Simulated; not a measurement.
# How much light does one layer of SnPbS₂ absorb?

A sheet of SnPbS₂, with a period of 4.282 Å along x and 4.171 Å along y. Its cell was built from a single layer of SnS, with the Sn of the upper face replaced by Pb. The run used PBE, for independent particles, on a mesh of 11 × 11 × 1 k-points, with Gaussian lines of 0.25 eV full width. The curve is for a free sheet in a vacuum, with light falling on it at a right angle.

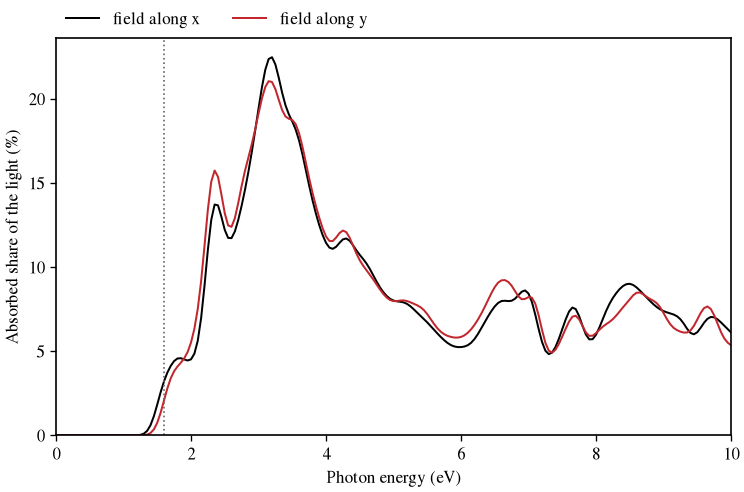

The dotted line marks the smallest vertical gap on the mesh, 1.60 eV. In the range drawn, with the field along x, absorption is strongest at 3.2 eV, where the sheet takes up 22.5 % of the light. With the field along y, absorption is strongest at 3.1 eV, where the sheet takes up 21.1 % of the light.

The attraction between electron and hole, which binds excitons especially strongly in sheets, is left out. Local fields are left out too. PBE as a rule gives too small a gap, while the missing spin–orbit coupling, sizeable for Pb and Sn, as a rule widens it. Whether the sheet is stable in this form isn't tested.

Values given without a source come from calculations.

Measured cost: 3.6 min on 4 threads of Intel Xeon Platinum 8488C (Sapphire Rapids), shared host (SCF and optical response, PBE, SnPbS2, 4 atoms, k-mesh 6×7×1, cutoff 420 eV, dense mesh 11×11×1).
